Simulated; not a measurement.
**CH6ClOScSi: a spread of methods and bases**

How do the results and run time of CH6ClOScSi respond when the settings are drawn wide?

Program: an electronic-structure code, Gaussian basis. Level of theory: the settings change from run to run. These are calculated values, not measurements.

## 1. The molecule

The geometry comes from an earlier relaxation with PBE0-D4 in a triple-zeta def2 set; it is a stationary point, not always the lowest conformer.

SMILES `[CH3][Sc]([Cl])[O][SiH3]`, 11 atoms, charge 0, spin multiplicity 1.

Atoms are counted from 1 here; the program's logs count them from 0.

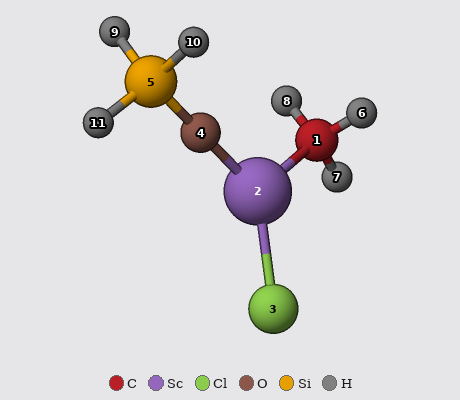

The structure; carbon red, scandium purple, chlorine green, oxygen brown, silicon amber, hydrogen grey; atoms are numbered from 1 in the order of the file.

## 2. B2PLYP/6-31G*

Options: high accuracy.

File in.yaml:

```yaml
crystal:
  periodic: [false, false, false]
  atoms:
    - {symbol: C, position_ang: [-0.664447, 1.289504, 1.897231]}
    - {symbol: Sc, position_ang: [0.421971, 1.188473, 0.028978]}
    - {symbol: Cl, position_ang: [1.662376, 3.019780, -0.654772]}
    - {symbol: O, position_ang: [0.309981, -0.457109, -0.850427]}
    - {symbol: Si, position_ang: [0.229564, -1.899140, -1.618230]}
    - {symbol: H, position_ang: [-0.105813, 0.785243, 2.697979]}
    - {symbol: H, position_ang: [-0.822900, 2.324843, 2.222240]}
    - {symbol: H, position_ang: [-1.643413, 0.798076, 1.844960]}
    - {symbol: H, position_ang: [-1.163064, -2.420144, -1.578870]}
    - {symbol: H, position_ang: [1.129509, -2.877543, -0.950876]}
    - {symbol: H, position_ang: [0.646226, -1.751963, -3.038224]}
basis:
  gaussian: {orbitals: "6-31G*"}
hamiltonian: {xc: {name: B2PLYP}}
accuracy: high
```

The run is started by

```console
$ dft run in.yaml --threads 2 --pin off --events-out ev --progress --plain --max-ram 22528MiB --backend cpu
```

What it wrote:

```text
Functional definition: B2PLYP
  name "B2PLYP"
  cite "Grimme, J. Chem. Phys. 124, 034108 (2006) doi:10.1063/1.2148954"
  cite "Becke, Phys. Rev. A 38, 3098 (1988) doi:10.1103/PhysRevA.38.3098"
  cite "Lee, Yang & Parr, Phys. Rev. B 37, 785 (1988) doi:10.1103/PhysRevB.37.785"
  parameter a = 0.53
  parameter c = 0.27
  exchange = (1 - a)*b88_x + a*exact_x
  correlation = (1 - c)*lyp_c + c*(mp2_os + mp2_ss)
2584 factors; integrals over basis functions are off by at most 1.1e-8 eV
mean field evaluation 1: about -44252.4161 eV, gradient 6.5e1 eV
mean field evaluation 2: about -44252.7663 eV, gradient 6.5e1 eV
mean field evaluation 4: about -44261.3864 eV, gradient 1.3e1 eV
mean field evaluation 8: about -44261.8066 eV, gradient 1.3e0 eV
mean field evaluation 16: about -44261.8111 eV, gradient 9.0e-4 eV
mean field -44261.81113891 eV, -1626.5915576219 hartree, gradient 9.0e-8 eV, S^2 0.000000; 0 other end points of the search recorded, 0 dependent functions left out
17 core orbitals not correlated: weight in the atoms' cores, before any rotation towards them, 1.000 or more for the frozen orbitals, at most 0.000 for the correlated occupied ones
reference -44261.81117456 eV, -1626.5915589319 hartree; 19, 19 occupied and 80, 80 virtual orbitals, 2584 factors
second order -25.62624606 eV of doubles, -0.00000000 eV of singles
Total energy: -44268.73026100 eV, -1626.8458306685 hartree
```

Wall time 18 s (2 threads of AMD EPYC 7R13, shared host); peak memory 0.63 GiB.

## 3. RPBE/ANO-RCC-VTZP

This run has unrestricted orbitals, a point charge of 1.00 e beside it, D4 dispersion.

Edit in.yaml of step 2 so:

```diff
@@ -15,4 +15,5 @@
 basis:
-  gaussian: {orbitals: "6-31G*"}
-hamiltonian: {xc: {name: B2PLYP}}
-accuracy: high
+  gaussian: {orbitals: ANO-RCC-VTZP, point_charges: [{charge: 1.00, position_ang: [6.248, 0.649, -0.843]}]}
+magnetization: {spin_polarized: true, initial_magnetization: 0}
+hamiltonian: {xc: {name: RPBE}, dispersion: d4}
+output: {forces: true}
```

The run is started by

```console
$ dft run in.yaml --threads 2 --pin off --events-out ev --progress --plain --max-ram 22528MiB --backend cuda --devices 0, --max-vram 18GiB
```

What it wrote:

```text
Functional definition: RPBE
  name "RPBE"
  cite "Hammer, Hansen & Nørskov, Phys. Rev. B 59, 7413 (1999) doi:10.1103/PhysRevB.59.7413"
  cite "Perdew, Burke & Ernzerhof, Phys. Rev. Lett. 77, 3865 (1996) doi:10.1103/PhysRevLett.77.3865"
  parameter kappa = 0.804
  parameter beta = 0.06672455060314922
  exchange = rpbe_x(kappa = kappa, mu = beta*pi^2/3)
  correlation = pbe_c(beta = beta)
1971 factors; their error is unknown
mean field evaluation 1: about -44422.4252 eV, gradient 6.8e1 eV
mean field evaluation 2: about -44111.1328 eV, gradient 2.9e2 eV
mean field evaluation 4: about -44432.8803 eV, gradient 4.1e1 eV
mean field evaluation 8: about -44441.0114 eV, gradient 8.5e-1 eV
mean field evaluation 16: about -44440.9706 eV, gradient 3.3e-4 eV
mean field -44440.97060585 eV, -1633.1755465931 hartree, gradient 1.4e-5 eV, S^2 0.000000; 0 other end points of the search recorded, 0 dependent functions left out
the calculation of the forces begins
reference -44440.97068449 eV, -1633.1755494832 hartree; 36, 36 occupied and 235, 235 virtual orbitals, 1971 factors
Total energy: -44441.68374597 eV, -1633.2017540092 hartree
Relativity: scalar
Atom 0 at    -0.664447     1.289504     1.897231 Å, force     0.125289    -0.006984    -0.155868 eV/Å
Atom 1 at     0.421971     1.188473     0.028978 Å, force    -0.614711     0.033243     0.215338 eV/Å
Atom 2 at     1.662376     3.019780    -0.654772 Å, force     0.484942     0.238030    -0.119019 eV/Å
Atom 3 at     0.309981    -0.457109    -0.850427 Å, force     0.256766     0.578749     0.338336 eV/Å
Atom 4 at     0.229564    -1.899140    -1.618230 Å, force    -0.307144    -0.802369    -0.424911 eV/Å
Atom 5 at    -0.105813     0.785243     2.697979 Å, force     0.116072    -0.125441     0.197925 eV/Å
Atom 6 at    -0.822900     2.324843     2.222240 Å, force    -0.024199     0.224496     0.054541 eV/Å
Atom 7 at    -1.643413     0.798076     1.844960 Å, force    -0.188395    -0.111687    -0.024216 eV/Å
Atom 8 at    -1.163064    -2.420144    -1.578870 Å, force    -0.102979    -0.042394     0.011219 eV/Å
Atom 9 at     1.129509    -2.877543    -0.950876 Å, force     0.175393    -0.092400     0.102851 eV/Å
Atom 10 at     0.646226    -1.751963    -3.038224 Å, force     0.107747     0.044745    -0.166088 eV/Å
Dipole moment:    -0.485066    -0.292406     0.130899 e Å
```

Run time: 8.6 s. Hardware: 1 × H100 (card shared with other runs) with 2 threads of AMD EPYC 7R13, shared host; peak host memory 1.1 GiB.

Largest force 0.958 eV/Å, dipole 2.79 D, ⟨S²⟩ 0.000.

## 4. PBEsol/def2-SVPD

Options: D3(BJ) dispersion.

Edit in.yaml of step 3 so:

```diff
@@ -15,5 +15,4 @@
 basis:
-  gaussian: {orbitals: ANO-RCC-VTZP, point_charges: [{charge: 1.00, position_ang: [6.248, 0.649, -0.843]}]}
-magnetization: {spin_polarized: true, initial_magnetization: 0}
-hamiltonian: {xc: {name: RPBE}, dispersion: d4}
+  gaussian: {orbitals: def2-SVPD}
+hamiltonian: {xc: {name: PBEsol}, dispersion: d3bj}
 output: {forces: true}
```

The run is started by

```console
$ dft run in.yaml --threads 2 --pin off --events-out ev --progress --plain --max-ram 22528MiB --backend cpu
```

What it wrote:

```text
Functional definition: PBEsol
  name "PBEsol"
  cite "Perdew et al., Phys. Rev. Lett. 100, 136406 (2008) doi:10.1103/PhysRevLett.100.136406"
  cite "Perdew, Burke & Ernzerhof, Phys. Rev. Lett. 77, 3865 (1996) doi:10.1103/PhysRevLett.77.3865"
  parent pbesol
  exchange = pbesol_x
  correlation = pbesol_c
1631 factors; their error is unknown
mean field evaluation 1: about -44170.3456 eV, gradient 8.9e1 eV
mean field evaluation 2: about -43839.6689 eV, gradient 3.9e2 eV
mean field evaluation 4: about -44180.1210 eV, gradient 5.1e1 eV
mean field evaluation 8: about -44187.2056 eV, gradient 3.4e-1 eV
mean field evaluation 16: about -44187.1611 eV, gradient 7.6e-4 eV
mean field -44187.16108316 eV, -1623.8482186726 hartree, gradient 1.7e-5 eV, S^2 0.000000; 0 other end points of the search recorded, 0 dependent functions left out
the calculation of the forces begins
reference -44187.16115559 eV, -1623.8482213343 hartree; 36, 36 occupied and 140, 140 virtual orbitals, 1631 factors
Total energy: -44187.27493536 eV, -1623.8524026639 hartree
Atom 0 at    -0.664447     1.289504     1.897231 Å, force     0.335534    -0.023955    -0.617701 eV/Å
Atom 1 at     0.421971     1.188473     0.028978 Å, force    -0.067507    -0.069711     0.055928 eV/Å
Atom 2 at     1.662376     3.019780    -0.654772 Å, force     0.006504     0.014286     0.003407 eV/Å
Atom 3 at     0.309981    -0.457109    -0.850427 Å, force     0.049766     1.195468     0.681904 eV/Å
Atom 4 at     0.229564    -1.899140    -1.618230 Å, force    -0.042958    -0.832999    -0.461650 eV/Å
Atom 5 at    -0.105813     0.785243     2.697979 Å, force     0.292328    -0.266200     0.384783 eV/Å
Atom 6 at    -0.822900     2.324843     2.222240 Å, force    -0.059813     0.542402     0.142969 eV/Å
Atom 7 at    -1.643413     0.798076     1.844960 Å, force    -0.497990    -0.272069    -0.040290 eV/Å
Atom 8 at    -1.163064    -2.420144    -1.578870 Å, force    -0.338127    -0.113792     0.018708 eV/Å
Atom 9 at     1.129509    -2.877543    -0.950876 Å, force     0.218235    -0.220900     0.170232 eV/Å
Atom 10 at     0.646226    -1.751963    -3.038224 Å, force     0.104028     0.047470    -0.338290 eV/Å
Dipole moment:    -0.213994    -0.299865     0.082106 e Å
```

Run time: 5.5 s. Hardware: 2 threads of AMD EPYC 7R13, shared host.

Largest force 1.377 eV/Å, dipole 1.81 D.

## 5. BHLYP/x2c-TZVPPall

Options: D3(BJ) dispersion.

Edit in.yaml of step 4 so:

```diff
@@ -15,4 +15,4 @@
 basis:
-  gaussian: {orbitals: def2-SVPD}
-hamiltonian: {xc: {name: PBEsol}, dispersion: d3bj}
+  gaussian: {orbitals: x2c-TZVPPall}
+hamiltonian: {xc: {name: BHLYP}, dispersion: d3bj}
 output: {forces: true}
```

The run is started by

```console
$ dft run in.yaml --threads 2 --pin off --events-out ev --progress --plain --max-ram 22528MiB --backend cuda --devices 0, --max-vram 18GiB
```

What it wrote:

```text
Functional definition: BHLYP
  name "BHLYP"
  cite "Becke, J. Chem. Phys. 98, 1372 (1993) doi:10.1063/1.464304"
  cite "Becke, Phys. Rev. A 38, 3098 (1988) doi:10.1103/PhysRevA.38.3098"
  cite "Lee, Yang & Parr, Phys. Rev. B 37, 785 (1988) doi:10.1103/PhysRevB.37.785"
  parameter a = 0.5
  exchange = (1 - a)*b88_x + a*exact_x
  correlation = lyp_c
2010 factors; their error is unknown
mean field evaluation 1: about -44430.4245 eV, gradient 7.4e1 eV
mean field evaluation 2: about -44417.3303 eV, gradient 1.1e2 eV
mean field evaluation 4: about -44440.9082 eV, gradient 4.6e0 eV
mean field evaluation 8: about -44440.9551 eV, gradient 2.6e-1 eV
mean field evaluation 16: about -44441.2949 eV, gradient 2.9e-3 eV
mean field -44441.29485487 eV, -1633.1874625250 hartree, gradient 1.9e-5 eV, S^2 0.000000; 0 other end points of the search recorded, 0 dependent functions left out
the calculation of the forces begins
reference -44441.29508927 eV, -1633.1874711391 hartree; 36, 36 occupied and 258, 258 virtual orbitals, 2010 factors
Total energy: -44441.67161623 eV, -1633.2013082497 hartree
Relativity: scalar
Atom 0 at    -0.664447     1.289504     1.897231 Å, force    -0.193351     0.031142     0.345914 eV/Å
Atom 1 at     0.421971     1.188473     0.028978 Å, force    -0.018444    -0.116799    -0.041075 eV/Å
Atom 2 at     1.662376     3.019780    -0.654772 Å, force     0.071177     0.107272    -0.041328 eV/Å
Atom 3 at     0.309981    -0.457109    -0.850427 Å, force    -0.018059    -0.443735    -0.257070 eV/Å
Atom 4 at     0.229564    -1.899140    -1.618230 Å, force     0.007353     0.161069     0.096263 eV/Å
Atom 5 at    -0.105813     0.785243     2.697979 Å, force    -0.159414     0.140121    -0.205664 eV/Å
Atom 6 at    -0.822900     2.324843     2.222240 Å, force     0.028244    -0.296805    -0.068933 eV/Å
Atom 7 at    -1.643413     0.798076     1.844960 Å, force     0.266668     0.145210     0.030248 eV/Å
Atom 8 at    -1.163064    -2.420144    -1.578870 Å, force     0.270582     0.103979    -0.007030 eV/Å
Atom 9 at     1.129509    -2.877543    -0.950876 Å, force    -0.174373     0.191411    -0.129523 eV/Å
Atom 10 at     0.646226    -1.751963    -3.038224 Å, force    -0.080384    -0.022865     0.278197 eV/Å
Dipole moment:    -0.192060    -0.252382     0.065983 e Å
```

It took 3.3 s on 1 × H100 (card shared with other runs) with 2 threads of AMD EPYC 7R13, shared host; peak host memory 0.97 GiB.

Largest force 0.513 eV/Å, dipole 1.56 D.

## 6. revPBE0/STO-3G

Set apart from the defaults: atoms shaken by 0.03 Å, the search for lower states set to light.

File in.yaml:

```yaml
crystal:
  periodic: [false, false, false]
  atoms:
    - {symbol: C, position_ang: [-0.628082, 1.286183, 1.963969]}
    - {symbol: Sc, position_ang: [0.347533, 1.206927, 0.008743]}
    - {symbol: Cl, position_ang: [1.671258, 3.020985, -0.669683]}
    - {symbol: O, position_ang: [0.317938, -0.423372, -0.870301]}
    - {symbol: Si, position_ang: [0.171624, -1.897804, -1.643736]}
    - {symbol: H, position_ang: [-0.116186, 0.817224, 2.692609]}
    - {symbol: H, position_ang: [-0.855520, 2.377770, 2.227936]}
    - {symbol: H, position_ang: [-1.654129, 0.803123, 1.878183]}
    - {symbol: H, position_ang: [-1.173733, -2.464596, -1.595577]}
    - {symbol: H, position_ang: [1.145694, -2.925878, -0.916771]}
    - {symbol: H, position_ang: [0.652259, -1.761090, -3.070676]}
basis:
  gaussian: {orbitals: STO-3G}
hamiltonian: {xc: {name: revPBE0}}
scf: {lower_state_search: light}
```

The run is started by

```console
$ dft run in.yaml --threads 2 --pin off --events-out ev --progress --plain --max-ram 22528MiB --backend cpu
```

What it wrote:

```text
Functional definition: revPBE0
  name "revPBE0"
  cite "Zhang & Yang, Phys. Rev. Lett. 80, 890 (1998) doi:10.1103/PhysRevLett.80.890"
  cite "Adamo & Barone, J. Chem. Phys. 110, 6158 (1999) doi:10.1063/1.478522"
  cite "Perdew, Burke & Ernzerhof, Phys. Rev. Lett. 77, 3865 (1996) doi:10.1103/PhysRevLett.77.3865"
  parameter a = 0.25
  parameter kappa = 1.245
  parameter beta = 0.06672455060314922
  exchange = (1 - a)*pbe_x(kappa = kappa, mu = beta*pi^2/3) + a*exact_x
  correlation = pbe_c(beta = beta)
642 factors; integrals over basis functions are off by at most 1.0e-4 eV
mean field evaluation 1: about -43801.9484 eV, gradient 2.2e1 eV
mean field evaluation 2: about -43801.9130 eV, gradient 2.6e1 eV
mean field evaluation 4: about -43803.7201 eV, gradient 8.2e-1 eV
mean field evaluation 8: about -43803.6831 eV, gradient 2.2e-2 eV
mean field -43803.68312047 eV, -1609.7556634744 hartree, gradient 6.6e-5 eV, S^2 0.000000; 0 other end points of the search recorded, 0 dependent functions left out
reference -43803.68315871 eV, -1609.7556648798 hartree; 36, 36 occupied and 16, 16 virtual orbitals, 642 factors
Total energy: -43803.68315871 eV, -1609.7556648798 hartree
```

It took 1.5 s on 2 threads of AMD EPYC 7R13, shared host.

[end of part 1 of 2]
